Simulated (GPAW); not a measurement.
## Cost against accuracy in the optics of SnTe

How far do the settings move the optical read-outs of SnTe? The cell comes from an older database entry, whose edges can differ from later determinations, mostly by under a per cent.

Method: DFT, PBE, plane-wave PAW (GPAW data sets), scalar-relativistic, RPA, optical limit, in GPAW 26.7.0.

The database entry behind the starting cell differs from later determinations by our own check (about 0.3 % short), so it need not match the best structure at ambient conditions.

**1. The structure**

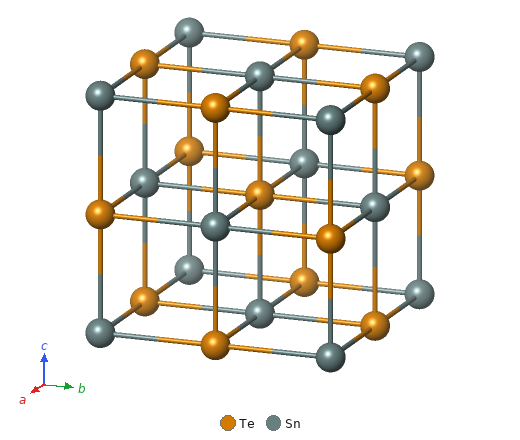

The starting structure, seen slightly off an axis (tellurium orange, tin teal). This picture shows the conventional cell, with its axes. Some periodic images of atoms are drawn too.

Coordinates:

```
Te Sn
1.0
     0.00000    3.15085    3.15085
     3.15085    0.00000    3.15085
     3.15085    3.15085    0.00000
Te Sn
1 1
Cartesian
  3.1509 3.1509 3.1509
  0.0000 0.0000 0.0000
```

**2. Ground state**

The self-consistent density comes first; it also tells whether there is a gap, which decides the occupations and the need for a Drude term.

This step: DFT, PBE, plane-wave PAW (GPAW data sets), scalar-relativistic, ground state (GPAW 26.7.0).

Contents of gs.py:

```python
from ase import Atoms
from ase.dft.bandgap import bandgap
from gpaw import GPAW, PW, FermiDirac

atoms = Atoms(['Te', 'Sn'],
              cell=[[0.000000000000, 3.150850000000, 3.150850000000],
                    [3.150850000000, 0.000000000000, 3.150850000000],
                    [3.150850000000, 3.150850000000, 0.000000000000]],
              scaled_positions=[[0.500000000000, 0.500000000000, 0.500000000000],
                                [0.000000000000, 0.000000000000, 0.000000000000]],
              pbc=[True, True, True])
atoms.calc = GPAW(mode=PW(500), xc='PBE', kpts={'size': (6, 6, 6), 'gamma': True},
                  occupations=FermiDirac(0.05), maxiter=150, txt='gs.txt')
print('energy (eV)', atoms.get_potential_energy())
print('Fermi level (eV)', atoms.calc.get_fermi_level())
print('valence electrons', atoms.calc.get_number_of_electrons())
print('gap (eV)', bandgap(atoms.calc, output=None)[0])
print('direct gap (eV)', bandgap(atoms.calc, direct=True, output=None)[0])
atoms.calc.write('gs.gpw')
```

Started as:

```console
OMP_NUM_THREADS=1 python gs.py
```

Numbers of over 12 decimals in the logs are rounded to 6 here.

Output:

```text
__  _  _
 | _ |_)|_||  |
 |__||  | ||/\| - 26.7.0

Versions:
  Python: 3.12.14
  ASE:    3.29.0
  Numpy:  2.5.5
  Scipy:  1.18.1
  Libxc:  7.0.0

Input parameters:
  mode=PW(ecut=500.0),
  kpts=MonkhorstPack(size=(6, 6, 6), gamma=True),
  maxiter=150,
  occupations=Occupations(name='fermi-dirac', width=0.05, fixmagmom=False),
  xc=XC(name='PBE')

Diagonalizing LCAO Hamiltonian
Converting LCAO to pw mode

[...]
|          2 |       -15.431 |     2.000 |
|          3 |       -15.431 |     2.000 |
[...]
|         11 |         9.802 |     0.000 |
|         12 |         9.802 |     0.000 |

Gap: 0.107 eV
Transition (v -> c):
  (s=0, k=15, n=9, [0.50, 0.50, 0.50]) -> (s=0, k=15, n=10, [0.50, 0.50, 0.50])
No difference between direct/indirect transitions

--- standard output ---
energy (eV) -7.801258
Fermi level (eV) 6.520670
valence electrons 20.0
gap (eV) 0.106524
direct gap (eV) 0.106524
[key lines of the parts left out:]
Converged in 8 steps
Free energy:      -7.802350
dipole moment: (-21.373445, -21.373445, -21.373445)  # |e|*Ang
```

Wall time 6 s (1 thread of Arm Neoverse V2, shared host); peak memory 0.14 GiB.

This step gave:

```
energy       : -7.801 eV
Fermi energy : 6.521 eV
electrons    : 20
```

The gap, 0.11 eV, is so small that the occupations stay smeared, and the carriers that the smearing makes get a Drude term.

**3. Bands for the response**

At the fixed density, many empty bands are solved on the mesh of the response, since the spectrum sums over them.

This step: DFT, PBE, plane-wave PAW (GPAW data sets), scalar-relativistic, bands at fixed density (GPAW 26.7.0).

Contents of nscf.py:

```python
from ase.dft.bandgap import bandgap
from gpaw import GPAW, FermiDirac

calc = GPAW('gs.gpw').fixed_density(kpts={'size': (10, 10, 10), 'gamma': True}, nbands=47, convergence={'bands': 41},
                                    occupations=FermiDirac(0.05), txt='nscf.txt')
print('gap (eV)', bandgap(calc, output=None)[0])
print('direct gap (eV)', bandgap(calc, direct=True, output=None)[0])
print('top band over the Fermi level (eV)', min(calc.get_eigenvalues(kpt=k)[40] for k in range(len(calc.get_ibz_k_points()))) - calc.get_fermi_level())
calc.write('full.gpw', mode='all')
```

Started as:

```console
OMP_NUM_THREADS=1 python nscf.py
```

Output:

```text
Diagonalizing LCAO Hamiltonian
Converting LCAO to pw mode
convergence criteria:
- Maximum integral of absolute [eigenst]ate change: 4e-08 eV^2 / valence electron
maximum number of iterations: 150

SCF iterations
|iter     |      energy | eigst |  dens |
|iter:   1||             | +3.70 |       |
|iter:   2||             | +2.30 |       |
|iter:   3||             | +1.41 |       |
[...]
|iter:  13||             | -6.65 |       |
|iter:  14||             | -7.26 |       |
|iter:  15||             | -7.76c|       |
SCF steps: 15
  __  _  _
 | _ |_)|_||  |
 |__||  | ||/\| - 26.7.0

Versions:
  Python: 3.12.14
  ASE:    3.29.0
  Numpy:  2.5.5
  Scipy:  1.18.1
  Libxc:  7.0.0

Input parameters:
  mode=PW(ecut=500.0),
  convergence={'bands': 41},
  gpts=array([24, 24, 24]),
  kpts=MonkhorstPack(size=(10, 10, 10), gamma=True),
  maxiter=150,
  nbands=47,
  occupations=Occupations(name='fermi-dirac', width=0.05, fixmagmom=False),
  parallel={},
  xc=XC(name='PBE')

--- standard output ---
gap (eV) 0.106524
direct gap (eV) 0.106524
top band over the Fermi level (eV) 27.641712
```

Run time: 80 s. Hardware: 1 thread; peak memory 0.22 GiB.

**4. Dielectric function, RPA**

Local fields let the induced charge screen the field inside the cell, which as a rule lowers ε, most along directions where the density is uneven.

This step: DFT, PBE, plane-wave PAW (GPAW data sets), scalar-relativistic, RPA, optical limit (GPAW 26.7.0).

Contents of df.py:

```python
from gpaw.response.df import DielectricFunction

df = DielectricFunction('full.gpw', frequencies={'type': 'nonlinear', 'domega0': 0.03, 'omega2': 8},
                        ecut=60,
                        eta=0.1,
                        nbands=41,
                        rate=0.1,
                        txt='df.txt')
for direction in ['x']:
    df.get_dielectric_function(xc='RPA', direction=direction, filename=f'df_{direction}.csv')
```

Started as:

```console
OMP_NUM_THREADS=1 python df.py
```

Output:

```text
Using integrator: PointIntegrator
NonLinearFrequencyDescriptor(from 0.000 to 53.065 eV, 473 points)
Nonperiodic BCs:  [False False False]
Using integrator: PointIntegrator
NonLinearFrequencyDescriptor(from 0.000 to 53.065 eV, 473 points)
Nonperiodic BCs:  [False False False]
Using integrator: PointIntegrator

Calculating chi0 body with:
    Ground state adapter containing:
    Number of spins: 1
    Number of kpoints: 1000
    Number of irreducible kpoints: 47
    Number of completely occupied states: 9
    Number of partially occupied states: 13

[...]
Integral kind: spectral function wings

Calculating drude chi0 with:
    Number of frequency points:473
    Plasma frequency decay rate: 0.1 eV

    Ground state adapter containing:
    Number of spins: 1
    Number of kpoints: 1000
    Number of irreducible kpoints: 47
    Number of completely occupied states: 9
    Number of partially occupied states: 13

Symmetries of q_c:
    Direct symmetries (Uq -> q): 48
    Indirect symmetries (TUq -> q): 0
In total 48 allowed symmetries.

47 groups of equivalent kpoints. 95.3% reduction.

Integral kind: intraband
Plasma frequency:
[[0.13-0.j 0.  +0.j 0.  +0.j]
 [0.  +0.j 0.13-0.j 0.  +0.j]
 [0.  +0.j 0.  +0.j 0.13-0.j]]
```

The job ended after 14 s (1 thread; peak memory 0.3 GiB).

Read-outs, printed or worked out from the files:

```
centre of weight of the strongest loss peak in the window : 14.76 eV
```

The Im ε, E ∥ x has structure finer than the step of the table below, so its rows give means over 1 eV, whole bins alone (the curve runs from 0.305 to 21.9 eV). Peaks (eV: height): 0.9: 80.5, 1.7: 93.9.

Sum at mesh points, not converged in k. Im ε, E ∥ x against photon energy; means over each step:

```
photon energy (eV)  Im ε, E ∥ x
                 1         49.3
                 2         46.6
                 3         11.8
                 4         3.50
                 5         2.64
                 6         3.92
                 7         3.62
                 8         2.02
                 9         1.47
                10         1.04
                11        0.785
                12        0.587
                13        0.502
                14        0.333
                15        0.284
                16        0.279
                17        0.324
                18        0.240
                19        0.207
                20        0.184
                21        0.167
```

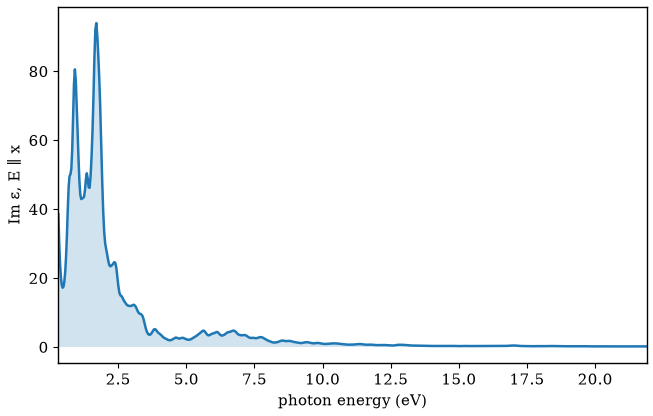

Im ε, E ∥ x, plotted against photon energy.

**5. ALDA kernel**

The adiabatic LDA kernel adds short-range exchange and correlation to the response; in crystals it binds no excitons.

This step: DFT, PBE, plane-wave PAW (GPAW data sets), scalar-relativistic, linear-response TDDFT with the ALDA kernel, optical limit (GPAW 26.7.0).

df.py, as its differences from that of step 4:

```diff
@@ -9,2 +9,2 @@
 for direction in ['x']:
-    df.get_dielectric_function(xc='RPA', direction=direction, filename=f'df_{direction}.csv')
+    df.get_dielectric_function(xc='ALDA', direction=direction, filename=f'df_{direction}.csv')
```

Started as:

```console
OMP_NUM_THREADS=1 python df.py
```

Output:

```text
Using integrator: PointIntegrator
NonLinearFrequencyDescriptor(from 0.000 to 53.065 eV, 473 points)
Nonperiodic BCs:  [False False False]
Using integrator: PointIntegrator
NonLinearFrequencyDescriptor(from 0.000 to 53.065 eV, 473 points)
Nonperiodic BCs:  [False False False]
Using integrator: PointIntegrator

Calculating chi0 body with:
    Ground state adapter containing:
    Number of spins: 1
    Number of kpoints: 1000
    Number of irreducible kpoints: 47
    Number of completely occupied states: 9
    Number of partially occupied states: 13

[...]
Integral kind: spectral function wings

Calculating drude chi0 with:
    Number of frequency points:473
    Plasma frequency decay rate: 0.1 eV

    Ground state adapter containing:
    Number of spins: 1
    Number of kpoints: 1000
    Number of irreducible kpoints: 47
    Number of completely occupied states: 9
    Number of partially occupied states: 13

Symmetries of q_c:
    Direct symmetries (Uq -> q): 48
    Indirect symmetries (TUq -> q): 0
In total 48 allowed symmetries.

47 groups of equivalent kpoints. 95.3% reduction.

Integral kind: intraband
Plasma frequency:
[[0.13-0.j 0.  +0.j 0.  +0.j]
 [0.  +0.j 0.13-0.j 0.  +0.j]
 [0.  +0.j 0.  +0.j 0.13-0.j]]
```

It took 16 s on 1 thread; peak memory 0.77 GiB.

This step gave:

| Item | Value |
| --- | --- |
| centre of weight of the strongest loss peak in the window | 14.84 eV |

The Im ε has structure finer than the step of the table below, so its rows give means over 1 eV, whole bins alone (the curve runs from 0.305 to 21.9 eV). Peaks (eV: height): base run 0.9: 80.5, 1.7: 93.9; ALDA kernel 0.9: 83.1, 1.7: 97.7.

The runs together. Table of Im ε by photon energy; means over each step:

```
photon energy (eV)  base run  ALDA kernel
                 1      49.3         51.2
                 2      46.6         47.5
                 3      11.8         11.6
                 4      3.50         3.41
                 5      2.64         2.84
                 6      3.92         4.32
                 7      3.62         3.80
                 8      2.02         2.05
                 9      1.47         1.51
                10      1.04         1.05
                11     0.785        0.772
                12     0.587        0.561
                13     0.502        0.480
                14     0.333        0.322
                15     0.284        0.284
                16     0.279        0.288
                17     0.324        0.314
                18     0.240        0.231
                19     0.207        0.191
                20     0.184        0.173
                21     0.167        0.158
```

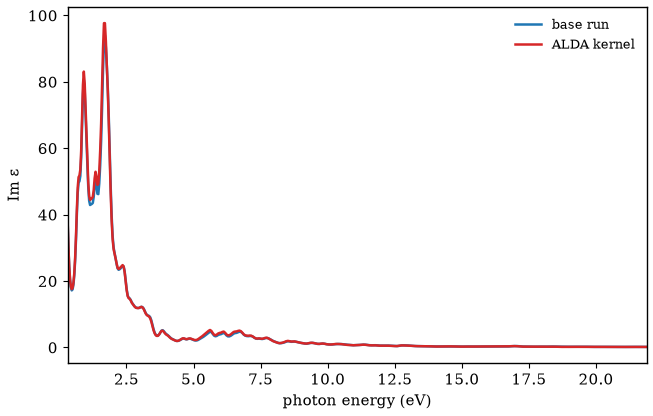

Im ε against photon energy.

The centre of weight of the strongest loss peak stays at 14.8 eV, at about the same cost with the bands' step included (this step alone took 16 s, against 14 s).

**6. Outcome**

```json
{
  "centre of weight of the strongest loss peak in the window, first axis": "14.8 eV"
}
```

What this shows: The centre of weight of the loss peak changes by under 1 % in “ALDA kernel”. The carriers' damping of 0.1 eV is typed, not computed; it shapes the response at the lowest energies. Spin-orbit coupling is left out although heavy atoms are present. The gap is so small that the smearing puts carriers across it; at a true gap they would be absent, and excitons are missing too. GPAW's carrier term has the form −ωp²/(ω + i·rate)², which damps like twice the rate and fails at low energy, so the curves leave the lowest energies out. In the base run the sum runs over mesh points 0.17 Å⁻¹ apart with no interpolation, so peaks are partly noise of the mesh, and the Drude plasma energy, a sum over the Fermi surface, isn't converged.

[Machine, clock and banner lines and Python warnings are left out of the logs.]

[Logs are printed without paths, hosts, clocks, repeated set-up lines and the standing remarks that a program may print on its own settings, such as how far it seeks lower states.]

[Hosts, paths, dates, database ids (printed as entryN), source tags and the programs' standing remarks are cut or masked in the printed files.]
